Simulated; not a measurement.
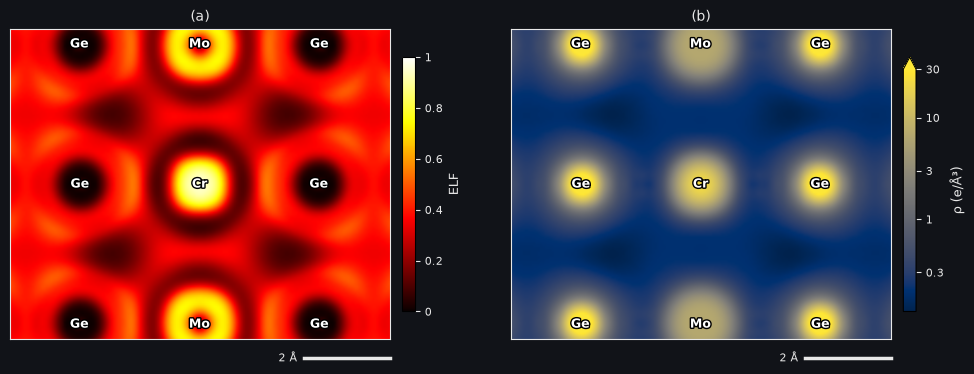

*Cr$_{3}$Ge$_{8}$Mo. (a) electron localisation function; (b) valence charge density (pseudo) on the (110) plane of the conventional cell.*

Space group P4/mmm; a structure generated by program, which may or may not match a known phase; computed without spin polarisation.

Theory: DFT PBE, scalar-relativistic, plane waves, PAW.

```xyz
12
Lattice="4.6147 0.0000 0.0000 0.0000 4.6147 0.0000 0.0000 0.0000 8.1452" Properties=species:S:1:pos:R:3 pbc="T T T"
Cr    0.0000    2.3073    4.0726
Cr    2.3073    0.0000    4.0726
Cr    2.3073    2.3073    0.0000
Ge    0.0000    0.0000    5.3507
Ge    0.0000    2.3073    1.3298
Ge    2.3073    0.0000    1.3298
Ge    2.3073    2.3073    5.3633
Ge    0.0000    0.0000    2.7944
Ge    0.0000    2.3073    6.8154
Ge    2.3073    0.0000    6.8154
Ge    2.3073    2.3073    2.7819
Mo    0.0000    0.0000    0.0000
```

### What do the fields say about this system?

- The plane passes through Cr, Ge and Mo nuclei.
- Ge–Mo (2.79 Å): ρ is about 0.29 e/Å³ halfway; the ELF is about 0.35 at the midpoint.
- Between the atoms the lowest density in this plane is 0.12 e/Å³.
- The features right at Cr and Mo lie inside the PAW spheres, where the map follows smoothed inner orbitals and isn't to be read closely.

### Does the calculation give a band gap?

It is metallic or semimetallic at this level of theory: no gap opens.

The PBE cell relaxation behind this (12 atoms in its input) needed 3 min (wall time) on 4 threads of Intel Xeon at 2.5 GHz (Skylake/Cascade Lake), with a peak memory of 1.3 GiB. The command was `dft run input.yaml --threads 4 --pin off --max-ram 8192MiB --backend cpu --events-out ev --progress --plain --runs-dir out`. The host was shared with other jobs. The program was a development build.
